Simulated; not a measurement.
**TiO₂: single-point calculation**

- system: TiO₂ (P2₁/c, 12 atoms in the cell)
- method: DFT LDA, scalar-relativistic, plane waves, PAW, no spin polarisation

The structure derives from a Materials Project entry. It belongs to a series of runs on one base structure; here: the database's cell and atoms. Figures and captions count atoms from 1; the log counts them from 0 in places.

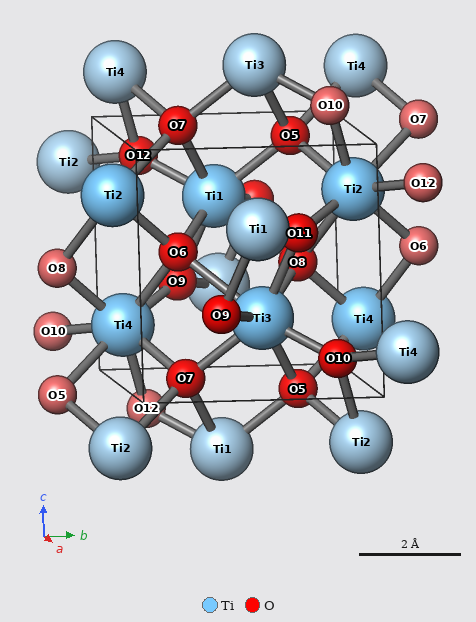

**Figure 1.** The structure (ball-and-stick view of the cell of the calculation, seen slightly off an axis; neighbours outside the cell are drawn fainter; atoms are numbered from 1 in the order of the input). An atom can appear more than once, as a periodic image. Near neighbours in the periodic cell (some may lie outside the picture): Ti has 7 O at 1.88 to 2.20 Å; O has 4 Ti at 2.00 to 2.20 Å; O has 3 Ti at 1.88 to 2.03 Å.

### Input file
```yaml
crystal:
  lattice:
    - [4.8126997814, 0.0, 0.0]
    - [0.0, 4.87188446, 0.0]
    - [-0.8628854487, 0.0, 4.9665942755]
  atoms:
    - { symbol: Ti, position: [0.27743526, 0.44719164, 0.71314827] }
    - { symbol: Ti, position: [0.72256474, 0.94719164, 0.78685173] }
    - { symbol: Ti, position: [0.72256474, 0.55280836, 0.28685173] }
    - { symbol: Ti, position: [0.27743526, 0.05280836, 0.21314827] }
    - { symbol: O, position: [0.44536099, 0.74236826, 0.96677186] }
    - { symbol: O, position: [0.55463901, 0.24236826, 0.53322814] }
    - { symbol: O, position: [0.55463901, 0.25763174, 0.03322814] }
    - { symbol: O, position: [0.44536099, 0.75763174, 0.46677186] }
    - { symbol: O, position: [0.06383822, 0.32303448, 0.35155674] }
    - { symbol: O, position: [0.93616178, 0.82303448, 0.14844326] }
    - { symbol: O, position: [0.93616178, 0.67696552, 0.64844326] }
    - { symbol: O, position: [0.06383822, 0.17696552, 0.85155674] }
basis:
  ecutwfc: 420
kpoints:
  mp_grid: { grid: [6, 6, 6] }
hamiltonian:
  xc: lda
scf:
  occupations: { method: gaussian, width: 0.02 }
output:
  forces: true
  stress: true
  eigenvalues: true
  populations: true
  write_density: true
  write_potential: true
  elf: true
  volumetric_format: npy
```

Hardware: 2 threads of Oxide Virtual Turin-like (Zen 5), 32 GiB of memory available, shared host.

Command:
```bash
dft run input.yaml --threads 2 --pin off --max-ram 5120MiB --backend cpu --events-out ev --progress --plain --runs-dir out
```

### The program's output
```
Engine: dft, x86_64-unknown-linux-gnu
Pseudopotentials: kind: paw
Pseudopotential: Ti, paw, valence charge 12, recommended cutoff 420 eV (normal), Ti.paw
Pseudopotential: O, paw, valence charge 6, recommended cutoff 420 eV (normal), O.paw
Functional definition: SPW92
  exchange = slater_x
  correlation = pw_c
Crystal: 12 atoms, lattice volume = 116.451 Å³
Basis set: ecut = 420 eV, 2283 PW (Γ)
Bands: 60, of which v1, the nominal top of the filled ones, is band 48 counted from 1 (47 counted from 0)
Symmetry: 4 space group operations
Space group: P21/c (ITA 14), of the structure as read, at distance tolerance 4.9e-5 Å
k-points: 80 of 216
Non-local potential: Ti, projectors of the file, l = 0: 3, l = 1: 2, l = 2: 3, l = 3: 1
Non-local potential: O, projectors of the file, l = 0: 2, l = 1: 2, l = 2: 1
PAW form: soft (Blöchl's): semilocal exchange-correlation on the pseudo side does not see the compensation charge
PAW frozen core: Ti, regenerated for the run's functional, and the local potential with it (the file was generated under x = pbe(κ = 0.804, μ = 0.2195149727645171), c = pbe(β = 0.06672455060314922))
PAW frozen core: O, regenerated for the run's functional, and the local potential with it (the file was generated under x = pbe(κ = 0.804, μ = 0.2195149727645171), c = pbe(β = 0.06672455060314922))
PAW one-centre angular grid: Ti, 590 points (default); XC on 64 Gauss nodes
PAW one-centre angular grid: O, 110 points (default); XC on 64 Gauss nodes
Initial density: superposition of atomic densities (neutral atoms: chi_scale 0, normalization atom), corrected by the library's trained network
Initial wavefunctions: pseudopotential atomic-orbital guess
Functional: x = slater, c = lda
SCF iter   1: F=—  HF=-14260.941729 eV  |F-HF|=—  |Δ(HF+E_count)|=         —  Δρ=2.85e-2  dr2=9.24e-1  ethr=1.77e-3  ⟨swp⟩=5.5  Hψ=17922  notcnv=0  defer=3
preconditioner: auto → Resta (q_TF=auto, 2.642 Å⁻¹)  ε∞=9.3  [insulator: Δε(μ)=1.912 eV  Ē_g=9.545 eV  σ=0.020 eV  W_gap=1.00  n_scr=30 (ndim 8)  ℏωp=27.5 eV  f_vac=0.024  D(μ)=0.00/eV (n_scr^D=0)  ε∞_Penn≈9.3]
SCF iter   2: F=—  HF=-14260.821714 eV  |F-HF|=—  |Δ(HF+E_count)|=   1.20e-1  Δρ=1.67e-2  dr2=2.61e-1  ethr=9.63e-4  ⟨swp⟩=2.1  Hψ=8277  notcnv=0  defer=476
SCF iter   3: F=—  HF=-14260.775778 eV  |F-HF|=—  |Δ(HF+E_count)|=   4.59e-2  Δρ=4.43e-3  dr2=1.32e-2  ethr=2.72e-4  ⟨swp⟩=2.1  Hψ=6736  notcnv=0  defer=476
SCF iter   4: F=—  HF=-14260.772837 eV  |F-HF|=—  |Δ(HF+E_count)|=   2.94e-3  Δρ=1.22e-3  dr2=1.87e-3  ethr=1.37e-5  ⟨swp⟩=2.0  Hψ=8328  notcnv=0  defer=476
SCF iter   5: F=—  HF=-14260.772563 eV  |F-HF|=—  |Δ(HF+E_count)|=   2.74e-4  Δρ=5.28e-4  dr2=2.59e-4  ethr=1.95e-6  ⟨swp⟩=2.0  Hψ=6208  notcnv=0  defer=476
SCF iter   6: F=—  HF=-14260.772527 eV  |F-HF|=—  |Δ(HF+E_count)|=   3.60e-5  Δρ=1.46e-4  dr2=3.81e-5  ethr=2.69e-7  ⟨swp⟩=2.0  Hψ=6273  notcnv=0  defer=476
SCF iter   7: F=—  HF=-14260.772516 eV  |F-HF|=—  |Δ(HF+E_count)|=   1.04e-5  Δρ=7.75e-5  dr2=7.13e-6  ethr=3.97e-8  ⟨swp⟩=2.0  Hψ=6612  notcnv=0  defer=476
SCF iter   8: F=—  HF=-14260.772515 eV  |F-HF|=—  |Δ(HF+E_count)|=   1.10e-6  Δρ=2.82e-5  dr2=9.68e-7  ethr=7.42e-9  ⟨swp⟩=2.7  Hψ=6684  notcnv=0  defer=476
SCF iter   9: F=-14260.772515 eV  HF=-14260.772515 eV  |F-HF|=9.51e-9  |Δ(HF+E_count)|=   1.61e-7  Δρ=3.54e-6  dr2=1.65e-8  ethr=1.04e-10  ⟨swp⟩=11.5  Hψ=33981  notcnv=0
SCF 1 converged in 9 iterations: F = -14260.772515 eV  dr2 = 1.65e-8
  greatest PAW one-centre occupation: 0.999 electrons in one spin orbital (limit 2), on the Ti atom at site 3 (counted from 0), in its partial waves of l = 0
SCF converged after 9 iterations
Free energy (F): -14260.772515 eV
Harris-Foulkes:  -14260.772515 eV  (|F-HF|=9.51e-9)
Internal energy: -14260.772515 eV  (E = F + TS)
E sigma→0 (E₀):  -14260.772515 eV
Fermi energy:    10.984668 eV
--- Per-component energies (eV) ---
  E_band       = -683.706228
  E_kinetic    = 2483.727332
  E_local      = -5713.439119  (includes V_loc(G=0)·N_el)
  E_nonlocal   = 425.173607
  E_hartree    = 2161.659863
  E_xc         = -971.952627
  E_vxc        = -1239.369858  (∫ρ·V_xc dr)
  E_paw        = -5161.515978  (= ΣΔE_a)
  E_vpaw       = -963.143268  (= ΣTr[D̂ρ^β])
  E_aug_tail   = 0.020566  (compensation charges beyond the density's cutoff)
  E_ewald      = -7486.525333
  E_core_change = 2.079173  (= ΣΔE_core)
  E_smearing   = -0.000000  (= −TS)
  E_closure    = -0.000000  (closes the sum)
  Σ components = -14260.772515   (vs F -14260.772515, Δ=0.00e0)
--- Forces (eV/Å), atoms counted from 1 ---
  atom   1  Ti    -0.05671218    -0.16539434     0.04695057
  atom   2  Ti     0.05671218    -0.16539434    -0.04695057
  atom   3  Ti     0.05671218     0.16539434    -0.04695057
  atom   4  Ti    -0.05671218     0.16539434     0.04695057
  atom   5  O      0.12963573    -0.04780563    -0.03143211
  atom   6  O     -0.12963573    -0.04780563     0.03143211
  atom   7  O     -0.12963573     0.04780563     0.03143211
  atom   8  O      0.12963573     0.04780563    -0.03143211
  atom   9  O      0.06430259    -0.01581690    -0.00209773
  atom  10  O     -0.06430259    -0.01581690     0.00209773
  atom  11  O     -0.06430259     0.01581690     0.00209773
  atom  12  O      0.06430259     0.01581690    -0.00209773
  max |Σ_I F_I| component: 1.39e-17 eV/Å
--- Stress (GPa, compression-positive) ---
      -10.810176       0.000000      -0.742905
        0.000000     -10.716184       0.000000
       -0.742904       0.000000     -10.458353
  P = ⅓ Tr σ = -10.6616 GPa (-106.616 kbar)
--- Band table (eV; the first three rows and the last of 80) ---
  k-point 0: bands = ["-46.1353", "-46.0964", "-46.0954", "-46.0934", "-22.9019", "-22.8709", "-22.8455", "-22.7646", "-22.7101", "-22.6649", "-22.6497", "-22.6294", "-22.6241", "-22.6090", "-22.5584", "-22.5317", "-8.4325", "-6.7272", "-6.6412", "-6.3738", "-6.3096", "-6.3075", "-6.2736", "-6.0305", "4.0631", "4.0678", "4.7196", "4.8672", "4.8830", "5.0548", "5.7407", "6.3261", "6.3317", "6.4819", "6.6395", "6.8567", "7.4049", "7.7558", "7.7992", "7.8687", "8.0953", "8.5958", "8.6288", "8.7879", "9.2113", "9.3202", "9.8725", "9.8791", "12.2440", "12.3444", "12.7229", "12.8344", "13.0124", "13.1421", "13.3817", "13.6642", "13.7988", "14.0485", "14.4655", "14.4951"]
  k-point 1: bands = ["-46.1327", "-46.0982", "-46.0962", "-46.0934", "-22.8897", "-22.8527", "-22.8429", "-22.7775", "-22.7011", "-22.6876", "-22.6523", "-22.6347", "-22.6127", "-22.6014", "-22.5608", "-22.5493", "-8.3325", "-6.8564", "-6.6103", "-6.4030", "-6.3388", "-6.2755", "-6.2737", "-6.0452", "4.1203", "4.1920", "4.8616", "4.8881", "5.0661", "5.1169", "5.6889", "6.2226", "6.2371", "6.4564", "6.7496", "6.9594", "7.3772", "7.4604", "7.8608", "7.9967", "8.0428", "8.4552", "8.5843", "8.6912", "9.0910", "9.2309", "9.7313", "9.7925", "12.2490", "12.4180", "12.6887", "12.8072", "13.0728", "13.1942", "13.4471", "13.6938", "13.8183", "13.8790", "14.4908", "14.5542"]
  k-point 2: bands = ["-46.1254", "-46.1056", "-46.0956", "-46.0939", "-22.8558", "-22.8347", "-22.8133", "-22.7899", "-22.7435", "-22.6766", "-22.6707", "-22.6261", "-22.6073", "-22.6056", "-22.5769", "-22.5671", "-8.0515", "-7.2056", "-6.5324", "-6.4300", "-6.3555", "-6.2982", "-6.2349", "-6.1050", "4.3046", "4.5162", "4.8574", "4.9749", "5.4889", "5.5146", "5.6393", "5.8937", "5.9801", "6.6475", "6.9172", "6.9999", "7.3042", "7.3366", "7.6721", "7.6760", "8.1386", "8.2366", "8.3224", "8.7067", "8.8031", "9.2630", "9.3125", "9.6414", "12.3171", "12.5671", "12.6151", "12.7210", "13.1838", "13.2653", "13.5236", "13.6768", "13.8237", "13.9062", "14.5143", "14.5793"]
  k-point 79: bands = ["-46.1101", "-46.1101", "-46.1001", "-46.1001", "-22.8735", "-22.8735", "-22.8688", "-22.8688", "-22.6762", "-22.6762", "-22.6010", "-22.6010", "-22.5969", "-22.5969", "-22.5703", "-22.5703", "-7.2668", "-7.2668", "-6.8551", "-6.8551", "-6.3480", "-6.3480", "-6.2418", "-6.2418", "5.1556", "5.1556", "5.2312", "5.2312", "5.5247", "5.5247", "5.9389", "5.9389", "6.6675", "6.6675", "6.8159", "6.8159", "7.2290", "7.2290", "7.3651", "7.3651", "7.8797", "7.8797", "8.4479", "8.4479", "8.6885", "8.6885", "8.9519", "8.9519", "12.3545", "12.3545", "12.7098", "12.7098", "13.1234", "13.1234", "13.2582", "13.2582", "13.7565", "13.7565", "13.9183", "13.9183"]
--- Löwdin populations: 12 sites ---
  site symbol       q [e]
     0     Ti     10.7116
     1     Ti     10.7116
     2     Ti     10.7116
     3     Ti     10.7116
     4      O      6.6382
     5      O      6.6382
     6      O      6.6382
     7      O      6.6382
     8      O      6.5656
     9      O      6.5656
    10      O      6.5656
    11      O      6.5656
  spilling = 0.003524 (of n_electrons = 96.000000)
```

### File populations.tsv
```
# site	symbol	l	j	q
# orbitals = lowdin
# n_electrons = 96.000000
# spilling = 0.003524
0	Ti	0_3S	-	1.929694
0	Ti	0_4S	-	0.461299
0	Ti	1_3P	-	5.986756
0	Ti	2_3D	-	2.333877
1	Ti	0_3S	-	1.929694
1	Ti	0_4S	-	0.461299
1	Ti	1_3P	-	5.986756
1	Ti	2_3D	-	2.333877
2	Ti	0_3S	-	1.929694
2	Ti	0_4S	-	0.461299
2	Ti	1_3P	-	5.986756
2	Ti	2_3D	-	2.333877
3	Ti	0_3S	-	1.929694
3	Ti	0_4S	-	0.461299
3	Ti	1_3P	-	5.986756
3	Ti	2_3D	-	2.333877
4	O	0_2S	-	1.751019
4	O	1_2P	-	4.887166
5	O	0_2S	-	1.751019
5	O	1_2P	-	4.887166
6	O	0_2S	-	1.751019
6	O	1_2P	-	4.887166
7	O	0_2S	-	1.751019
7	O	1_2P	-	4.887166
8	O	0_2S	-	1.739351
8	O	1_2P	-	4.826250
9	O	0_2S	-	1.739351
9	O	1_2P	-	4.826250
10	O	0_2S	-	1.739351
10	O	1_2P	-	4.826250
11	O	0_2S	-	1.739351
11	O	1_2P	-	4.826250
```

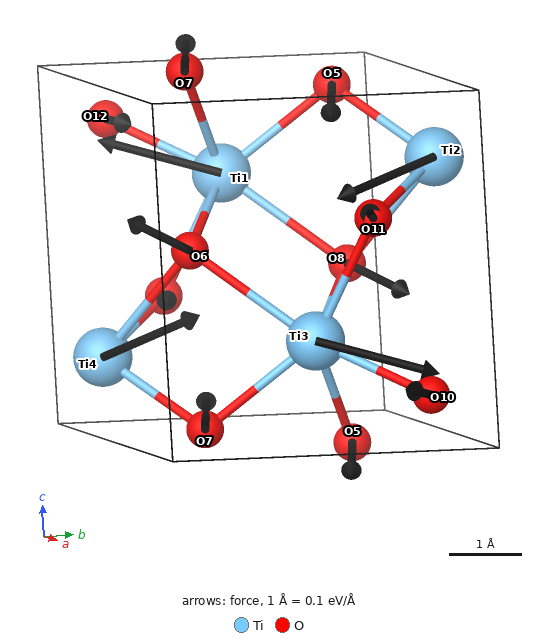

**Figure 2.** Forces on the atoms as black arrows (ball-and-stick view of the cell of the calculation, seen slightly off an axis; atoms are numbered from 1 in the order of the input). The largest act on all 4 Ti atoms (0.18 eV/Å); O5, O6, O7, O8 (0.14 eV/Å); O9, O10, O11, O12 (0.07 eV/Å). The geometry is not a stationary point of this energy.

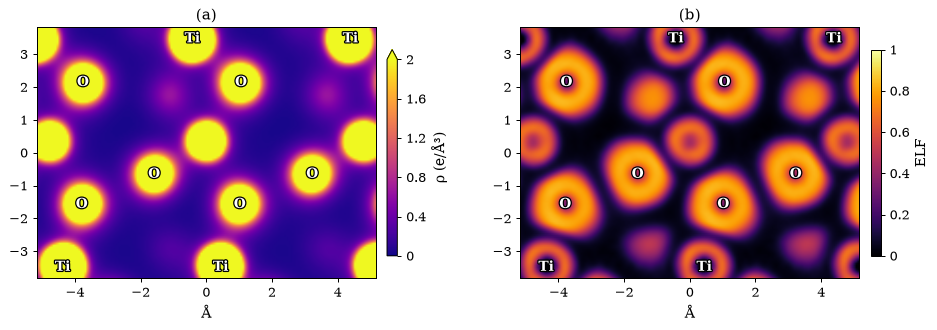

**Figure 3.** (a) valence charge density (pseudo); (b) electron localisation function on the (011̄) plane of the conventional cell. Atoms in the plane: Ti and O. Ti–O (2.00 Å): ρ is about 0.65 e/Å³ halfway; the ELF is about 0.25 at the midpoint. Away from the nuclei the density in this plane falls to 0.03 e/Å³ at its lowest. The strong features right at Ti lie inside the PAW spheres (semicore, d or f shells) and say nothing about bonding. In a PAW calculation such maps are meaningful between the atoms, not at the nuclei.

### Results in brief

| quantity | value |
| --- | --- |
| outcome | converged |
| space group (tolerance 0.01 Å) | P2₁/c (14) |
| electrons treated | 96 |
| free energy | −14260.7725 eV |
| Fermi energy | 10.985 eV |
| gap on the k-point mesh | 2.21 eV |
| pressure | −10.66 GPa |
| largest force (length of the vector) | 0.181 eV/Å |
| wall time | 17 s (CPU time 34 s) |
| peak memory | 0.7 GiB |

### Notes

The cell is under a tension of 10.7 GPa at this level, so it is not at its equilibrium volume.
